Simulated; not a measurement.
# Br_i in CsBr: formation energy and charge states

A Br interstitial, placed in a void with 4 neighbours (Br_i) in CsBr (Pm3̄m), in a supercell of 54 atoms. The total energies were computed with PBEsol. Formation energies are given with chemical potentials of the pure elements. For Br this is the Br-rich limit, where the defect costs the least; under Cs-rich conditions every energy is 3.56 eV higher. Each straight piece belongs to one charge state, whose charge is the slope; dots mark the transition levels.

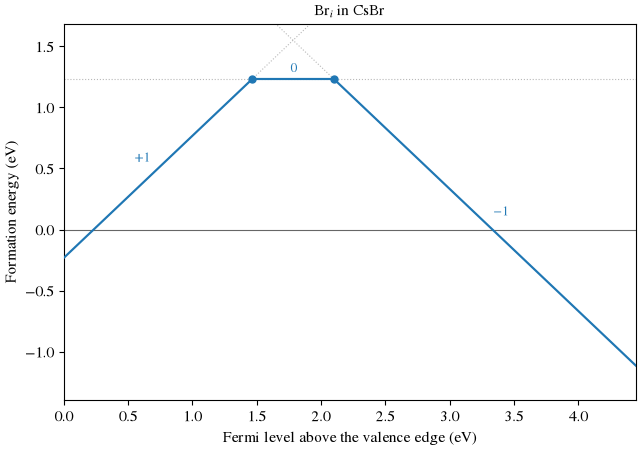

## Read from the plot

1. Which charge state is the lowest with the Fermi level 3.6 eV above the valence edge, and what does the defect cost there?
2. Where is the level ε(+1/0)?

## Answers

1. −1, at −0.27 eV.
2. 1.47 eV above the valence edge, which is 2.98 eV below the conduction edge.

Where a line runs below zero the crystal would take up the defect until the Fermi level has moved. Charge states from +1 to −1 were run. Only this site was run; in some charge states another one may be lower. Charged states carry corrections for the periodic images and the potential's zero, of up to 0.25 eV. PBEsol gives a gap of 4.45 eV, probably less than the measured one, and it can misplace deep levels by an eV or more.

Wall times in the study that this comes from, which may hold more runs than are used here, all on 8 threads of Arm Neoverse V2, shared host:

| run | level | formula | atoms | charge | k-mesh | cutoff | runs | wall time |
| --- | --- | --- | --- | --- | --- | --- | --- | --- |
| relaxation of atoms | PBEsol | Cs27Br28 | 55 | -1 | 1×1×1 | 420 eV | 1 | 86 s |
| relaxation of atoms | PBEsol, spin-polarised | Cs27Br28 | 55 | 0 | 1×1×1 | 420 eV | 1 | 3.1 min |
| relaxation of atoms | PBEsol | Cs27Br28 | 55 | +1 | 1×1×1 | 420 eV | 1 | 2.9 min |
| SCF and bands | PBEsol | CsBr | 2 | 0 | 3×3×3 | 420 eV | 1 | 1.1 s |
| SCF, from a saved state | PBEsol | Cs27Br28 | 55 | -1 | 2×2×2 | 420 eV | 1 | 94 s |
| SCF, from a saved state | PBEsol, spin-polarised | Cs27Br28 | 55 | 0 | 2×2×2 | 420 eV | 2 | 3.5 to 3.7 min each |
| SCF and fields at the nuclei, from a saved state | PBEsol, spin-polarised | Cs27Br28 | 55 | 0 | 2×2×2 | 420 eV | 1 | 3.2 min |
| SCF, from a saved state | PBEsol | Cs27Br28 | 55 | +1 | 2×2×2 | 420 eV | 1 | 1.8 min |
| SCF and bands | PBEsol | CsBr | 2 | 0 | 6×6×6 | 420 eV | 1 | 0.77 s |
| place-levels (post-processing) | PBEsol | Cs27Br28 | 55 | 0 | – | – | 1 | 0.27 s |

Each time is that of one step. Some steps read the files of earlier runs, which need not all be listed here.
